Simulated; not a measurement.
# Magnetic order in a calculation of ZrMnNi

ZrMnNi in the orthorhombic space group Imma. Collinear spins, PBEsol. Red arrows stand for moments up, blue ones for moments down; the arrows' direction in space is only a way to draw them. Other atoms are drawn small. Thin lines mark a cell that repeats in the calculation.

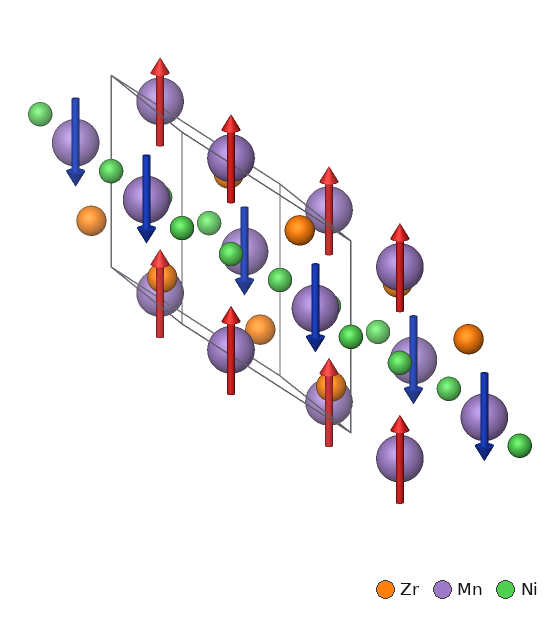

The Mn atoms carry 2.06 μB each, as the program attributes them to the atoms. Counted once each, as many moments point up as down, so the order is antiferromagnetic; the picture shows some atoms more than once. Seen from any one Mn atom, both Mn at 2.51 Å are antiparallel; all four Mn at 4.33 Å are antiparallel; all twelve Mn at 5.01 Å are parallel. Whether this order is the lowest in energy takes runs of other orders to tell.

Cost of the run (SCF, PBEsol, spin-polarised, ZrMnNi, 6 atoms, k-mesh 10×10×10, cutoff 420 eV): 3.1 min of wall time on 4 threads of Arm Neoverse V1, shared host.
